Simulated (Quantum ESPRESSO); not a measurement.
# Bands by layer and vacuum level of the (100) face of rock-salt LiF (16-atom slab), part 2 of 4

Wanted: the bands by layer, the work function or ionisation potential, and valence spectra of the (100) face of rock-salt LiF (16-atom slab).

Quantum ESPRESSO 7.5; DFT, PBEsol, plane waves, ultrasoft GBRV pseudopotentials, scalar-relativistic.

So far, gap on the k-mesh (eV): step 2 (relaxing the atoms) 6.93.

**3. Self-consistent run**

The self-consistent run comes first.

scf.in reads:

```
&control
  calculation = 'scf'
  prefix = 'pes'
  outdir = './tmp'
  pseudo_dir = './pp'
  tprnfor = .true.
/
&system
  ibrav = 0
  nat = 16
  ntyp = 2
  ecutwfc = 40.0
  ecutrho = 200.0
  occupations = 'smearing'
  nbnd = 53
  smearing = 'fd'
  degauss = 0.00147
/
&electrons
  conv_thr = 9.6e-08
  mixing_beta = 0.3
  electron_maxstep = 120
  mixing_mode = 'local-TF'
/
ATOMIC_SPECIES
F 18.9984 f_pbesol_v1.4.uspp.F.UPF
Li 6.9400 li_pbesol_v1.4.uspp.F.UPF
CELL_PARAMETERS angstrom
 2.848225940 0.000000000 0.000000000
 -2.848225940 2.848225940 0.000000000
 0.000000000 0.000000000 30.097998200
ATOMIC_POSITIONS crystal
F 1.000000000 0.500000000 0.733287930
Li 1.000000000 1.000000000 0.731165690
F 1.000000000 1.000000000 0.666226990
Li 1.000000000 0.500000000 0.666715010
F 1.000000000 0.500000000 0.600144150
Li 1.000000000 1.000000000 0.600116030
F 1.000000000 1.000000000 0.533457370
Li 1.000000000 0.500000000 0.533457370
F 1.000000000 0.500000000 0.466542630
Li 1.000000000 1.000000000 0.466542630
F 1.000000000 1.000000000 0.399855850
Li 1.000000000 0.500000000 0.399883970
F 1.000000000 0.500000000 0.333773010
Li 1.000000000 1.000000000 0.333284990
F 1.000000000 1.000000000 0.266712070
Li 1.000000000 0.500000000 0.268834310
K_POINTS automatic
12 12 1 0 0 0
```

Started as:

```
$ OMP_NUM_THREADS=1 mpirun -n 4 pw.x -nk 4 -in scf.in > scf.out
```

The log of the run:

```text
[banner, memory and clock lines left out]
Program PWSCF v.7.5 starts

          URL

     Message from routine setup:
     using ibrav=0 with symmetry is DISCOURAGED, use correct ibrav instead

     G-vector sticks info

     bravais-lattice index     =            0
     lattice parameter (alat)  =       5.3824  a.u.
     unit-cell volume          =    1647.7188 (a.u.)^3
     number of atoms/cell      =           16
     number of atomic types    =            2
     number of electrons       =        80.00
     number of Kohn-Sham states=           53
     kinetic-energy cutoff     =      40.0000  Ry
     charge density cutoff     =     200.0000  Ry
     scf convergence threshold =      9.6E-08
     mixing beta               =       0.3000
     number of iterations used =            8  local-TF  mixing
     Exchange-correlation= SLA  PW   PSX  PSC
                           (   1   4  10   8   0   0   0)

     celldm(1)=   5.382367  celldm(2)=   0.000000  celldm(3)=   0.000000
     celldm(4)=   0.000000  celldm(5)=   0.000000  celldm(6)=   0.000000

     crystal axes: (cart. coord. in units of alat)
               a(1) = (   1.000000   0.000000   0.000000 )
               a(2) = (  -1.000000   1.000000   0.000000 )
               a(3) = (   0.000000   0.000000  10.567279 )

     reciprocal axes: (cart. coord. in units 2 pi/alat)
               b(1) = (  1.000000  1.000000 -0.000000 )
               b(2) = (  0.000000  1.000000  0.000000 )
               b(3) = (  0.000000 -0.000000  0.094632 )

     PseudoPot. # 1 for F  read from file:
     ./pp/f_pbesol_v1.4.uspp.F.UPF
     Pseudo is Ultrasoft, Zval =  7.0
     Generated by new atomic code, or converted to UPF format
     Using radial grid of  799 points,  4 beta functions with:
                l(1) =   0
                l(2) =   0
                l(3) =   1
                l(4) =   1
     Q(r) pseudized with  8 coefficients,  rinner =    0.950   0.950   0.950

     PseudoPot. # 2 for Li read from file:
     ./pp/li_pbesol_v1.4.uspp.F.UPF
     Pseudo is Ultrasoft, Zval =  3.0
     Generated by new atomic code, or converted to UPF format
     Using radial grid of  751 points,  5 beta functions with:
                l(1) =   0
                l(2) =   0
                l(3) =   0
                l(4) =   1
                l(5) =   1
     Q(r) pseudized with 10 coefficients,  rinner =    1.150   1.150   1.150

     atomic species   valence    mass     pseudopotential
     F                 7.00    18.99840     F ( 1.00)
     Li                3.00     6.94000     Li( 1.00)

     16 Sym. Ops., with inversion, found ( 8 have fractional translation)

   Cartesian axes

     site n.     atom                  positions (alat units)
         1        F      tau(   1) = (   0.5000000   0.5000000   7.7488582  )
         2        Li     tau(   2) = (   0.0000000   1.0000000   7.7264319  )
         3        F      tau(   3) = (   0.0000000   1.0000000   7.0402065  )
         4        Li     tau(   4) = (   0.5000000   0.5000000   7.0453635  )
         5        F      tau(   5) = (   0.5000000   0.5000000   6.3418907  )
         6        Li     tau(   6) = (   0.0000000   1.0000000   6.3415935  )
         7        F      tau(   7) = (   0.0000000   1.0000000   5.6371929  )
         8        Li     tau(   8) = (   0.5000000   0.5000000   5.6371929  )
         9        F      tau(   9) = (   0.5000000   0.5000000   4.9300861  )
        10        Li     tau(  10) = (   0.0000000   1.0000000   4.9300861  )
        11        F      tau(  11) = (   0.0000000   1.0000000   4.2253883  )
        12        Li     tau(  12) = (   0.5000000   0.5000000   4.2256855  )
        13        F      tau(  13) = (   0.5000000   0.5000000   3.5270725  )
        14        Li     tau(  14) = (   0.0000000   1.0000000   3.5219155  )
        15        F      tau(  15) = (   0.0000000   1.0000000   2.8184209  )
        16        Li     tau(  16) = (   0.5000000   0.5000000   2.8408472  )

     number of k points=    28  Fermi-Dirac smearing, width (Ry)=  0.0015
                       cart. coord. in units 2pi/alat
        k(    1) = (   0.0000000   0.0000000   0.0000000), wk =   0.0138889
        k(    2) = (   0.0000000   0.0833333   0.0000000), wk =   0.0555556
        k(    3) = (   0.0000000   0.1666667   0.0000000), wk =   0.0555556
        k(    4) = (   0.0000000   0.2500000   0.0000000), wk =   0.0555556
        k(    5) = (   0.0000000   0.3333333   0.0000000), wk =   0.0555556
        k(    6) = (   0.0000000   0.4166667   0.0000000), wk =   0.0555556
        k(    7) = (   0.0000000  -0.5000000   0.0000000), wk =   0.0277778
        k(    8) = (   0.0833333   0.0833333   0.0000000), wk =   0.0555556
        k(    9) = (   0.0833333   0.1666667   0.0000000), wk =   0.1111111
        k(   10) = (   0.0833333   0.2500000   0.0000000), wk =   0.1111111
        k(   11) = (   0.0833333   0.3333333   0.0000000), wk =   0.1111111
        k(   12) = (   0.0833333   0.4166667   0.0000000), wk =   0.1111111
        k(   13) = (   0.0833333   0.5000000   0.0000000), wk =   0.0555556
        k(   14) = (   0.1666667   0.1666667   0.0000000), wk =   0.0555556
        k(   15) = (   0.1666667   0.2500000   0.0000000), wk =   0.1111111
        k(   16) = (   0.1666667   0.3333333   0.0000000), wk =   0.1111111
[...]
k(   21) = (   0.2500000   0.4166667   0.0000000), wk =   0.1111111
        k(   22) = (   0.2500000   0.5000000   0.0000000), wk =   0.0555556
        k(   23) = (   0.3333333   0.3333333   0.0000000), wk =   0.0555556
        k(   24) = (   0.3333333   0.4166667   0.0000000), wk =   0.1111111
        k(   25) = (   0.3333333   0.5000000   0.0000000), wk =   0.0555556
        k(   26) = (   0.4166667   0.4166667   0.0000000), wk =   0.0555556
        k(   27) = (   0.4166667   0.5000000   0.0000000), wk =   0.0555556
        k(   28) = (  -0.5000000  -0.5000000   0.0000000), wk =   0.0138889

     Dense  grid:    78593 G-vectors     FFT dimensions: (  25,  36, 270)

     Smooth grid:    56321 G-vectors     FFT dimensions: (  24,  32, 240)

     Initial potential from superposition of free atoms

     starting charge      76.3935, renormalised to      80.0000

     negative rho (up, down):  2.236E-04 0.000E+00
     Starting wfcs are   72 randomized atomic wfcs

     per-process dynamical memory:   115.0 Mb

     Self-consistent Calculation

     iteration #  1     ecut=    40.00 Ry     beta= 0.30
     Davidson diagonalization with overlap
     ethr =  1.00E-02,  avg # of iterations =  4.1

     Threshold (ethr) on eigenvalues was too large:
[...]
Davidson diagonalization with overlap
     ethr =  4.86E-10,  avg # of iterations =  2.0

     negative rho (up, down):  2.654E-04 0.000E+00

     total energy              =    -505.25254020 Ry
     estimated scf accuracy    <       0.00000016 Ry

     iteration # 24     ecut=    40.00 Ry     beta= 0.30
     Davidson diagonalization with overlap
     ethr =  2.01E-10,  avg # of iterations =  1.7

     negative rho (up, down):  2.042E-04 0.000E+00

     End of self-consistent calculation

          k = 0.0000 0.0000 0.0000 (  7139 PWs)   bands (ev):

   -43.5675 -43.5675 -43.3924 -43.3828 -43.3717 -43.3507 -43.3268 -43.3174
   -23.0573 -23.0169 -22.9033 -22.7422 -22.5646 -22.4177 -22.2778 -22.2722
    -6.1661  -5.8652  -5.3649  -4.7664  -4.1960  -4.1959  -4.1931  -4.1159
    -4.1159  -3.9427  -3.9426  -3.7449  -3.7200  -3.7200  -3.4956  -3.4956
    -3.4439  -3.3245  -3.3245  -3.2611  -3.2190  -3.2190  -3.1866  -3.1866
     3.8112   3.8614   4.6266   5.4829   5.8975   6.4628   6.5472   7.3835
     7.7446   8.6451   9.0476  10.1455  10.3351

          k = 0.0000 0.0833 0.0000 (  7099 PWs)   bands (ev):

   -43.5659 -43.5659 -43.3898 -43.3807 -43.3700 -43.3495 -43.3261 -43.3172
   -23.0398 -23.0014 -22.8910 -22.7342 -22.5611 -22.4181 -22.2744 -22.2697
    -6.1108  -5.8255  -5.3551  -4.8086  -4.3249  -4.2737  -4.1640  -4.1508
    -4.0865  -4.0070  -3.9175  -3.8591  -3.7157  -3.7003  -3.5867  -3.4815
    -3.4506  -3.3827  -3.3144  -3.3090  -3.2647  -3.2127  -3.2112  -3.1827
     3.9362   3.9857   4.7542   5.6114   6.0277   6.5528   6.6606   7.4349
     7.8163   8.6884   9.0710  10.2006  10.3294

          k = 0.0000 0.1667 0.0000 (  7091 PWs)   bands (ev):

   -43.5614 -43.5614 -43.3822 -43.3747 -43.3654 -43.3462 -43.3244 -43.3166
   -22.9894 -22.9570 -22.8563 -22.7126 -22.5532 -22.4222 -22.2651 -22.2625
    -5.9522  -5.7212  -5.3517  -4.9514  -4.6067  -4.4781  -4.2735  -4.2707
    -4.0726  -4.0028  -3.9529  -3.9388  -3.8473  -3.6852  -3.6616  -3.6469
[...]
7.9671   8.8235   9.0705  10.2470  10.3420

          k = 0.0000 0.2500 0.0000 (  7071 PWs)   bands (ev):

[...]
8.0142   8.9218   9.0789  10.0193  10.3864

          k = 0.0000 0.3333 0.0000 (  7031 PWs)   bands (ev):

[...]
8.2478   8.7756   9.1333   9.9281  10.0348

          k = 0.0000 0.4167 0.0000 (  7047 PWs)   bands (ev):

[...]
8.3666   8.7647   9.0803   9.4373   9.5872

          k = 0.0000-0.5000 0.0000 (  7038 PWs)   bands (ev):

[...]
8.5806   8.5806   9.0492   9.0498   9.5884

          k = 0.0833 0.0833 0.0000 (  7083 PWs)   bands (ev):

[...]
7.8921   8.7454   9.1035  10.2691  10.3387

          k = 0.0833 0.1667 0.0000 (  7094 PWs)   bands (ev):

[...]
8.0568   8.9167   9.1319  10.2978  10.4440

          k = 0.0833 0.2500 0.0000 (  7080 PWs)   bands (ev):

[...]
8.1374   9.0274   9.2105  10.1191  10.5215

          k = 0.0833 0.3333 0.0000 (  7033 PWs)   bands (ev):

[...]
8.4092   8.9128   9.2904  10.0803  10.1796

          k = 0.0833 0.4167 0.0000 (  7016 PWs)   bands (ev):

[...]
8.5317   8.9154   9.2586   9.6108   9.7069

          k = 0.0833 0.5000 0.0000 (  7024 PWs)   bands (ev):

[...]
8.7658   8.7660   9.1865   9.1871   9.7217

          k = 0.1667 0.1667 0.0000 (  7091 PWs)   bands (ev):

[...]
8.2696   9.1830   9.2526  10.3824  10.7033

          k = 0.1667 0.2500 0.0000 (  7088 PWs)   bands (ev):

[...]
8.4560   9.2923   9.5767  10.3714  10.8666

          k = 0.1667 0.3333 0.0000 (  7031 PWs)   bands (ev):

[...]
8.8566   9.2965   9.7182  10.4936  10.5695

          k = 0.1667 0.4167 0.0000 (  7004 PWs)   bands (ev):

[...]
k = 0.1667 0.5000 0.0000 (  6998 PWs)   bands (ev):

[...]
k = 0.2500 0.2500 0.0000 (  7064 PWs)   bands (ev):

[...]
k = 0.2500 0.3333 0.0000 (  7018 PWs)   bands (ev):

[...]
k = 0.2500 0.4167 0.0000 (  7000 PWs)   bands (ev):

[...]
9.6686  10.0226  10.4453  10.6461  10.7050

          k = 0.2500 0.5000 0.0000 (  6994 PWs)   bands (ev):

[...]
9.9748   9.9748  10.2411  10.2411  10.7176

          k = 0.3333 0.3333 0.0000 (  7030 PWs)   bands (ev):

[...]
10.1046  10.6223  10.8105  11.5209  11.5567

          k = 0.3333 0.4167 0.0000 (  7000 PWs)   bands (ev):

[...]
10.5484  10.8171  11.1507  11.2621  11.4514

          k = 0.3333 0.5000 0.0000 (  7014 PWs)   bands (ev):

[...]
10.7111  10.7112  11.0696  11.0706  11.4147

          k = 0.4167 0.4167 0.0000 (  6996 PWs)   bands (ev):

[...]
11.4552  11.4626  11.5124  11.5902  11.6341

          k = 0.4167 0.5000 0.0000 (  6996 PWs)   bands (ev):

[...]
-4.2085  -4.2085  -4.1149  -4.1149  -4.0041  -4.0041  -3.5091  -3.5091
    10.5437  10.5437  11.1324  11.1324  11.1705  11.1707  11.2264  11.2264
    11.2658  11.2658  11.7028  11.7037  11.8600

          k =-0.5000-0.5000 0.0000 (  6984 PWs)   bands (ev):

   -43.5262 -43.5262 -43.3306 -43.3306 -43.3179 -43.3179 -43.3054 -43.3054
   -22.4644 -22.4644 -22.3693 -22.3693 -22.3548 -22.3548 -21.9801 -21.9801
    -6.2227  -6.2227  -6.0675  -6.0674  -5.7647  -5.7647  -5.3802  -5.3802
    -4.9885  -4.9885  -4.6623  -4.6623  -4.4081  -4.4081  -4.2504  -4.2504
    -4.2502  -4.2502  -4.1505  -4.1505  -4.0501  -4.0501  -3.5076  -3.5076
    11.3680  11.3680  11.4365  11.4366  11.4366  11.4366  11.4794  11.4794
    11.5983  11.5988  11.8172  11.8174  12.0864

     the Fermi energy is    -1.7271 ev

!    total energy              =    -505.25254016 Ry
     estimated scf accuracy    <       0.00000006 Ry
     smearing contrib. (-TS)   =       0.00000000 Ry
     internal energy E=F+TS    =    -505.25254016 Ry

     The total energy is F=E-TS. E is the sum of the following terms:
     one-electron contribution =   -6051.47643186 Ry
     hartree contribution      =    3045.42421035 Ry
     xc contribution           =    -101.25444699 Ry
     ewald contribution        =    2602.05412834 Ry

     convergence has been achieved in  24 iterations

     Forces acting on atoms (cartesian axes, Ry/au):

     atom    1 type  1   force =     0.00000000    0.00000000    0.00018759
     atom    2 type  2   force =     0.00000000   -0.00000000   -0.00004367
     atom    3 type  1   force =     0.00000000    0.00000000    0.00081523
     atom    4 type  2   force =     0.00000000    0.00000000   -0.00049762
     atom    5 type  1   force =     0.00000000    0.00000000   -0.00062393
     atom    6 type  2   force =     0.00000000    0.00000000   -0.00092505
     atom    7 type  1   force =     0.00000000    0.00000000   -0.00056440
     atom    8 type  2   force =     0.00000000    0.00000000   -0.00023134
     atom    9 type  1   force =     0.00000000   -0.00000000    0.00056440
     atom   10 type  2   force =     0.00000000   -0.00000000    0.00023134
     atom   11 type  1   force =     0.00000000    0.00000000    0.00062393
     atom   12 type  2   force =     0.00000000    0.00000000    0.00092505
     atom   13 type  1   force =     0.00000000    0.00000000   -0.00081523
     atom   14 type  2   force =     0.00000000    0.00000000    0.00049762
     atom   15 type  1   force =     0.00000000    0.00000000   -0.00018759
     atom   16 type  2   force =     0.00000000    0.00000000    0.00004367

     Total force =     0.002266     Total SCF correction =     0.000306
     SCF correction compared to forces is large: reduce conv_thr to get better values

     XML data file, charge density, pseudopotentials, collected wavefunctions

                                        0.00s GPU  (     932 calls)
```

Wall time 2.4 min (4 MPI ranks of Arm Neoverse V2, shared host); 9.7 min of CPU time.

This step gave:

* Fermi energy: -1.727 eV
* gap on the k-mesh: 6.922 eV

**4. Planar potential and vacuum level**

pp.x writes the bare plus Hartree potential and average.x takes its planar mean, whose flat part in the vacuum is the vacuum level.

pp.in reads:

```
&inputpp
  prefix = 'pes'
  outdir = './tmp'
  filplot = 'v.dat'
  plot_num = 11
/
```

average.in reads:

```
1
v.dat
1.0
400
3
3.779
```

Started as:

```
$ OMP_NUM_THREADS=1 pp.x -in pp.in > pp.out
$ OMP_NUM_THREADS=1 average.x < average.in > average.out
```

The log of the run:

```text
[banner, memory and clock lines left out]
Program POST-PROC v.7.5 starts

          URL

     ./tmp/pes.save/

     IMPORTANT: XC functional enforced from input :
     Exchange-correlation= PBESOL
                           (   1   4  10   8   0   0   0)
     Any further DFT definition will be discarded
     Please, verify this is what you really want

     G-vector sticks info

     negative rho (up, down):  2.042E-04 0.000E+00

     Calling punch_plot, plot_num =  11
     Writing data to file  v.dat
     Message from routine chdens:
     namelist plot not found or invalid, exiting
```

The job ended after 1.5 s (1 MPI rank).

Numbers from this step:

```yaml
ionisation_potential_upper_face: 7.682 eV
upper_vacuum_level_less_the_lowest_empty_level_kohn_sham_affinity: 0.7596 eV
ionisation_potential_lower_face: 7.682 eV
```

The planar mean, electrostatic potential oscillates, so the rows of the table below give means over windows of 2.03 Å about each position, cut where the curve ends. Its maxima inside the range that stand out by 2 % of the span (Å: eV): 9.0: 5.83, 11.1: 5.99, 13.0: 6.01, 15.0: 6.03, 17.1: 6.01, 19.0: 5.99, 21.1: 5.83. Its minima: 8.1: -5.48, 10.0: -5.61, 12.0: -5.60, 14.1: -5.57, 16.0: -5.57, 18.1: -5.60, 20.1: -5.61, 22.0: -5.48.

From the valence-band maximum. Table of planar mean, electrostatic potential by z; means over each step:

| z (Å) | planar mean, electrostatic potential (eV) |
| --- | --- |
| 1.01 | 7.68 |
| 3.04 | 7.68 |
| 5.08 | 7.68 |
| 7.11 | 4.09 |
| 9.14 | 1.10 |
| 11.17 | 1.14 |
| 13.20 | 1.23 |
| 15.23 | 1.27 |
| 17.26 | 1.24 |
| 19.29 | 1.15 |
| 21.32 | 1.16 |
| 23.35 | 6.21 |
| 25.38 | 7.68 |
| 27.41 | 7.68 |
| 29.44 | 7.68 |

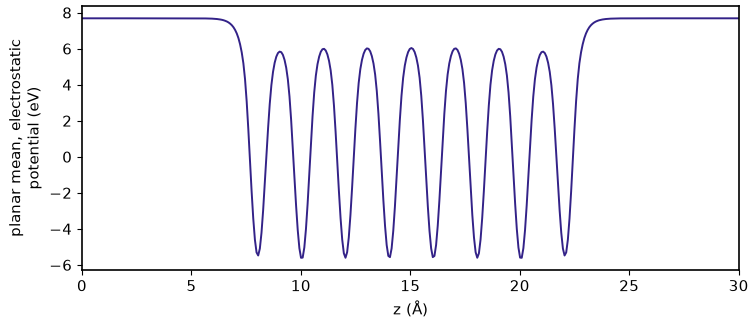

Planar mean, electrostatic potential against z.

[end of part 2 of 4]

[Logs are printed without paths, hosts, clocks, repeated set-up lines and the standing remarks that a program may print on its own settings, such as how far it seeks lower states.]

[Hosts, paths, dates, database ids (printed as entryN), source tags and the programs' standing remarks are cut or masked in the printed files.]

[Maps of the electrostatic potential energy from the unnamed code leave out the sawtooth potential of an applied field or a dipole correction, so their vacuum need not be flat; work functions include it.]
